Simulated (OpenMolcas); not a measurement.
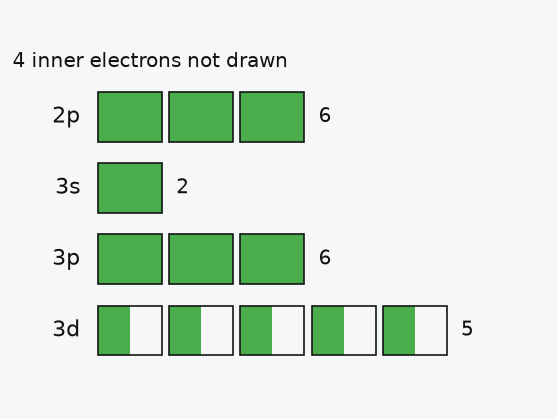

The outer shells of the leading configuration of the lowest level: a box for each of the 2l + 1 orbitals, shaded by the share of the shell that is filled, with the electron count at the right.

# Multiconfigurational calculation for Mn²⁺ (part 1 of 2)

- system: Mn²⁺, among 2 point charges of −1.5 e at 2.06 Å, linear (D∞h), whose field is part of the energies.
- method: state-averaged CASSCF, active space 5 electrons in the shell 3d, basis ANO-RCC-VDZP, DKH2 scalar Hamiltonian, spin-orbit coupling by RASSI with atomic mean-field integrals (OpenMolcas)

**The input**
```
&GATEWAY
Coord
1

Mn 0.0 0.0 0.0
Basis=ANO-RCC-VDZP
Group=XYZ
NoMove
AngMom=0.0 0.0 0.0
AMFI
XField
1 Angstrom 0
0.000000 0.000000 2.060000 -1.500000
&SEWARD
&RASSCF
FileOrb=start.orb
Symmetry=1
Spin=6
nActEl=5 0 0
Inactive=3 6
Ras2=5 0
CIRoot=1 1 1
SDav=1
CIMx=300
Iter=120 100
PrWF=0.3
OrbListing=Nothing
MaxOrb=0
>>> COPY $Project.JobIph JOB001
&RASSCF
FileOrb=start.orb
Symmetry=1
Spin=4
nActEl=5 0 0
Inactive=3 6
Ras2=5 0
CIRoot=24 24 1
SDav=24
CIMx=300
Iter=120 100
PrWF=0.3
OrbListing=Nothing
MaxOrb=0
>>> COPY $Project.JobIph JOB002
&RASSCF
FileOrb=start.orb
Symmetry=1
Spin=2
nActEl=5 0 0
Inactive=3 6
Ras2=5 0
CIRoot=75 75 1
SDav=75
CIMx=300
Iter=120 100
PrWF=0.3
OrbListing=Nothing
MaxOrb=0
>>> COPY $Project.JobIph JOB003
&RASSI
NrOfJobIphs=3 1 24 75
1
1 2 3 4 5 6 7 8 9 10 11 12 13 14 15 16 17 18 19 20 21 22 23 24
1 2 3 4 5 6 7 8 9 10 11 12 13 14 15 16 17 18 19 20 21 22 23 24 25 26 27
28 29 30 31 32 33 34 35 36 37 38 39 40 41 42 43 44 45 46 47 48 49 50 51
52 53 54 55 56 57 58 59 60 61 62 63 64 65 66 67 68 69 70 71 72 73 74 75
IphNames
JOB001
JOB002
JOB003
EJob
SpinOrbit
DIPRint=1.0
SOCoupling=1000.0
Subsets=2
Property=9
'ANGMOM' 1 'ANGMOM' 2 'ANGMOM' 3 'MLTPL  1' 1 'MLTPL  1' 2 'MLTPL  1' 3
'AMFI' 1 'AMFI' 2 'AMFI' 3
SOProperty=3
'ANGMOM' 1 'ANGMOM' 2 'ANGMOM' 3
```

The file start.orb holds starting orbitals from an earlier step. A driver script formed the levels outside the program, from RASSI's spin-orbit matrix and the active-space energies, averaged over the components of each term or state.

Hardware: 1 thread of Arm Neoverse V2, 24 GiB of memory available, shared host.

Launched with:
```bash
OMP_NUM_THREADS=1 MOLCAS_MEM=1689 MOLCAS_PROJECT=a pymolcas a.inp > a.log  # once for each step of the input, in one work folder
```

**The program's output (extracts)**
```
--- SEWARD ---
Basis set label: MN.ANO-RCC...5S4P2D1F.

      Electronic valence basis set:
      ------------------
      Associated Effective Charge  25.000000 au
      Associated Actual Charge     25.000000 au
      Nuclear Model: Point charge

      Shell  nPrim  nBasis  Cartesian Spherical Contaminant
         s      21       5        X
         p      15       4        X
         d      10       2                 X
         f       6       1                 X
                  Relativistic Douglas-Kroll-Hess integrals:
                    - DKH order of Hamiltonian: 2
                    - DKH order of Properties : 0
                  Atomic mean-field integrals
--- RASSCF ---
Wave function specifications:
      -----------------------------

      Number of closed shell electrons          18
      Number of electrons in active shells       5
      Max number of holes in RAS1 space          0
      Max nr of electrons in RAS3 space          0
      Number of inactive orbitals                9
      Number of active orbitals                  5
      Number of secondary orbitals              20
      Spin quantum number                      2.5
      State symmetry                             1
Orbital specifications:
      -----------------------

      Symmetry species                           1   2
                                                ag  au
      Frozen orbitals                            0   0
      Inactive orbitals                          3   6
      Active orbitals                            5   0
      RAS1 orbitals                              0   0
      RAS2 orbitals                              5   0
      RAS3 orbitals                              0   0
      Secondary orbitals                         7  13
      Deleted orbitals                           0   0
      Number of basis functions                 15  19
      Number of CSFs                             1
      Number of root(s) required                 1
      Iter CI   SX   CI       RASSCF       Energy    max ROT     max BLB   max BLB  Level Ln srch  Step   QN
          iter iter root      energy       change     param      element    value   shift minimum  type update
 Nr of preliminary CI iterations:   1
      Total energies have been shifted. Add                -1000.00 au
        1   1    6    1  -158.11908567    0.00E+00  -8.05E-02    6  13 1  1.41E-01*  0.23   0.00    SX    NO
        2   1    7    1  -158.14622244   -2.71E-02*  4.58E-02    4  10 2  1.08E-01*  0.33   0.00    SX    NO
        3   1    6    1  -158.15193032   -5.71E-03*  1.77E-02    6  12 2 -4.91E-02*  0.26   0.00    SX    NO
        4   1    6    1  -158.15333748   -1.41E-03*  1.41E-02    4  10 2  2.83E-02*  0.29   0.00    SX    NO
        5   1    6    1  -158.15379260   -4.55E-04* -3.50E-03    6  12 2 -1.70E-02*  0.27   0.66    QN   YES
        6   1    5    1  -158.15399398   -2.01E-04*  2.60E-03    6  12 2 -1.16E-03*  0.28   1.06    QN   YES
        7   1    5    1  -158.15400208   -8.09E-06*  1.79E-03    6   9 1  5.33E-04*  0.28   1.69    LS   YES
        8   1    5    1  -158.15400369   -1.62E-06* -3.92E-04    6  12 2  6.65E-04*  0.28   1.00    QN   YES
        9   1    4    1  -158.15400412   -4.23E-07*  6.15E-05    6  13 1 -8.83E-05   0.28   1.13    QN   YES
       10   1    4    1  -158.15400412   -7.92E-09  -7.84E-06    6  13 1 -9.13E-06   0.28   1.07    QN   YES
      Convergence after 10 iterations
       11   1    4    1  -158.15400412   -1.72E-10  -7.84E-06    5  11 2 -1.92E-06   0.28   1.07    QN   YES
      Natural orbitals and occupation numbers for root  1
      sym 1:   1.000000   1.000000   1.000000   1.000000   1.000000
::    RASSCF root number  1 Total energy:  -1158.15400412
--- RASSCF ---
Wave function specifications:
      -----------------------------

      Number of closed shell electrons          18
      Number of electrons in active shells       5
      Max number of holes in RAS1 space          0
      Max nr of electrons in RAS3 space          0
      Number of inactive orbitals                9
      Number of active orbitals                  5
      Number of secondary orbitals              20
      Spin quantum number                      1.5
      State symmetry                             1
Orbital specifications:
      -----------------------

      Symmetry species                           1   2
                                                ag  au
      Frozen orbitals                            0   0
      Inactive orbitals                          3   6
      Active orbitals                            5   0
      RAS1 orbitals                              0   0
      RAS2 orbitals                              5   0
      RAS3 orbitals                              0   0
      Secondary orbitals                         7  13
      Deleted orbitals                           0   0
      Number of basis functions                 15  19
      Number of CSFs                            24
      Number of root(s) required                24
      Iter CI   SX   CI       RASSCF       Energy    max ROT     max BLB   max BLB  Level Ln srch  Step   QN
          iter iter root      energy       change     param      element    value   shift minimum  type update
 Nr of preliminary CI iterations:   1
      Total energies have been shifted. Add                -1000.00 au
        1   1    5    0  -157.97010297    0.00E+00  -1.87E-02    5  12 1 -2.42E-02*  0.27   0.00    SX    NO
        2   1    6    0  -157.97144255   -1.34E-03*  6.19E-03    6  12 2 -2.73E-02*  0.24   0.00    SX    NO
        3   1    6    0  -157.97168649   -2.44E-04*  5.75E-03    5  10 2  1.05E-02*  0.25   0.00    SX    NO
        4   1    6    0  -157.97176625   -7.98E-05*  2.70E-03    6  12 2 -8.24E-03*  0.24   0.00    SX    NO
        5   1    6    0  -157.97179496   -2.87E-05*  1.23E-03    5  10 2  4.61E-03*  0.25   0.62    QN   YES
        6   1    4    0  -157.97181253   -1.76E-05*  5.25E-04    6   9 1  2.43E-04*  0.24   1.03    QN   YES
        7   1    4    0  -157.97181281   -2.88E-07*  4.85E-04    6   9 1  1.18E-04*  0.24   1.92    LS   YES
        8   1    4    0  -157.97181290   -8.63E-08*  3.78E-05    6  12 2 -1.06E-04*  0.24   1.00    QN   YES
        9   1    3    0  -157.97181292   -1.40E-08* -5.27E-06    7  14 1  8.40E-06   0.24   1.09    QN   YES
       10   1    2    0  -157.97181292   -1.70E-10   5.94E-07    4  11 2  2.12E-06   0.24   1.09    QN   YES
      Convergence after 10 iterations
       11   1    2    0  -157.97181292   -3.64E-12   5.94E-07    6  12 2  3.54E-07   0.24   1.09    QN   YES
      Natural orbitals and occupation numbers for root  1
      sym 1:   1.000000   1.000000   0.499060   1.000000   1.500940
      Natural orbitals and occupation numbers for root  2
      sym 1:   1.500940   1.000000   0.499060   1.000000   1.000000
      Natural orbitals and occupation numbers for root  3
      sym 1:   1.262926   0.737074   1.000000   0.737074   1.262926
::    RASSCF root number  1 Total energy:  -1158.01952707
::    RASSCF root number  2 Total energy:  -1158.01952707
::    RASSCF root number  3 Total energy:  -1158.01826341
::    RASSCF root number  4 Total energy:  -1158.01826341
::    RASSCF root number  5 Total energy:  -1158.01239011
::    RASSCF root number  6 Total energy:  -1158.01239011
::    RASSCF root number  7 Total energy:  -1158.01111168
::    RASSCF root number  8 Total energy:  -1158.01111168
::    RASSCF root number  9 Total energy:  -1158.00984564
::    RASSCF root number 10 Total energy:  -1158.00419329
::    RASSCF root number 11 Total energy:  -1158.00419329
::    RASSCF root number 12 Total energy:  -1157.98901927
::    RASSCF root number 13 Total energy:  -1157.98434140
::    RASSCF root number 14 Total energy:  -1157.98434140
::    RASSCF root number 15 Total energy:  -1157.97603741
::    RASSCF root number 16 Total energy:  -1157.96283128
::    RASSCF root number 17 Total energy:  -1157.96283128
::    RASSCF root number 18 Total energy:  -1157.91109823
::    RASSCF root number 19 Total energy:  -1157.90500806
::    RASSCF root number 20 Total energy:  -1157.90500806
::    RASSCF root number 21 Total energy:  -1157.90419775
::    RASSCF root number 22 Total energy:  -1157.90419775
::    RASSCF root number 23 Total energy:  -1157.89689066
::    RASSCF root number 24 Total energy:  -1157.89689066
--- RASSCF ---
Wave function specifications:
      -----------------------------

      Number of closed shell electrons          18
      Number of electrons in active shells       5
      Max number of holes in RAS1 space          0
      Max nr of electrons in RAS3 space          0
      Number of inactive orbitals                9
      Number of active orbitals                  5
      Number of secondary orbitals              20
      Spin quantum number                      0.5
      State symmetry                             1
Orbital specifications:
      -----------------------

      Symmetry species                           1   2
                                                ag  au
      Frozen orbitals                            0   0
      Inactive orbitals                          3   6
      Active orbitals                            5   0
      RAS1 orbitals                              0   0
      RAS2 orbitals                              5   0
      RAS3 orbitals                              0   0
      Secondary orbitals                         7  13
      Deleted orbitals                           0   0
      Number of basis functions                 15  19
      Number of CSFs                            75
      Number of root(s) required                75
      Iter CI   SX   CI       RASSCF       Energy    max ROT     max BLB   max BLB  Level Ln srch  Step   QN
          iter iter root      energy       change     param      element    value   shift minimum  type update
 Nr of preliminary CI iterations:   1
      Total energies have been shifted. Add                -1000.00 au
        1   1    6    0  -157.86352001    0.00E+00  -1.15E-02    7  14 1 -1.43E-02*  0.24   0.00    SX    NO
        2   1    6    0  -157.86398168   -4.62E-04*  3.46E-03    6  12 2 -1.68E-02*  0.22   0.00    SX    NO
        3   1    6    0  -157.86407253   -9.08E-05*  3.71E-03    4  11 2  7.08E-03*  0.23   0.00    SX    NO
        4   1    6    0  -157.86410536   -3.28E-05* -1.77E-03    6  12 2 -5.61E-03*  0.22   0.00    SX    NO
        5   1    6    0  -157.86411843   -1.31E-05*  8.39E-04    4  11 2  3.35E-03*  0.23   0.61    QN   YES
        6   1    4    0  -157.86412773   -9.30E-06*  3.30E-04    6   9 1  1.55E-04*  0.22   1.02    QN   YES
        7   1    4    0  -157.86412786   -1.24E-07*  3.29E-04    6   9 1  7.73E-05   0.22   2.00    LS   YES
        8   1    4    0  -157.86412790   -4.11E-08* -2.03E-05    6  12 2 -6.43E-05   0.22   1.00    QN   YES
        9   1    3    0  -157.86412790   -5.02E-09   2.45E-06    7  14 1  3.99E-06   0.22   1.07    QN   YES
      Convergence after  9 iterations
       10   1    3    0  -157.86412790   -4.32E-11   2.45E-06    5  10 2  1.11E-06   0.22   1.07    QN   YES
      Natural orbitals and occupation numbers for root  1
      sym 1:   1.136679   1.000000   0.726642   1.000000   1.136679
      Natural orbitals and occupation numbers for root  2
      sym 1:   1.136679   1.000000   0.726642   1.000000   1.136679
      Natural orbitals and occupation numbers for root  3
      sym 1:   1.172371   0.888032   0.879194   0.888032   1.172371
::    RASSCF root number  1 Total energy:  -1157.95435844
::    RASSCF root number  2 Total energy:  -1157.95435844
::    RASSCF root number  3 Total energy:  -1157.95419439
::    RASSCF root number  4 Total energy:  -1157.95396118
::    RASSCF root number  5 Total energy:  -1157.95396118
::    RASSCF root number  6 Total energy:  -1157.95361690
::    RASSCF root number  7 Total energy:  -1157.95361690
::    RASSCF root number  8 Total energy:  -1157.95340722
::    RASSCF root number  9 Total energy:  -1157.95340722
::    RASSCF root number 10 Total energy:  -1157.95225818
::    RASSCF root number 11 Total energy:  -1157.95225818
::    RASSCF root number 12 Total energy:  -1157.94881616
::    RASSCF root number 13 Total energy:  -1157.94881616
::    RASSCF root number 14 Total energy:  -1157.93182977
::    RASSCF root number 15 Total energy:  -1157.93182977
::    RASSCF root number 16 Total energy:  -1157.93025128
::    RASSCF root number 17 Total energy:  -1157.93025128
::    RASSCF root number 18 Total energy:  -1157.92865717
::    RASSCF root number 19 Total energy:  -1157.92835085
::    RASSCF root number 20 Total energy:  -1157.92835085
::    RASSCF root number 21 Total energy:  -1157.92528292
::    RASSCF root number 22 Total energy:  -1157.92392837
::    RASSCF root number 23 Total energy:  -1157.92392837
::    RASSCF root number 24 Total energy:  -1157.92258996
::    RASSCF root number 25 Total energy:  -1157.92258996
::    RASSCF root number 26 Total energy:  -1157.92167024
::    RASSCF root number 27 Total energy:  -1157.92167024
::    RASSCF root number 28 Total energy:  -1157.92046541
::    RASSCF root number 29 Total energy:  -1157.92046541
::    RASSCF root number 30 Total energy:  -1157.91340894
```

(Continued in part 2.) Outcome of the run: converged.

The OpenMolcas run behind this took 21 s of wall time on one thread of Arm Neoverse V2. The machine was shared with other jobs, which can slow a run.
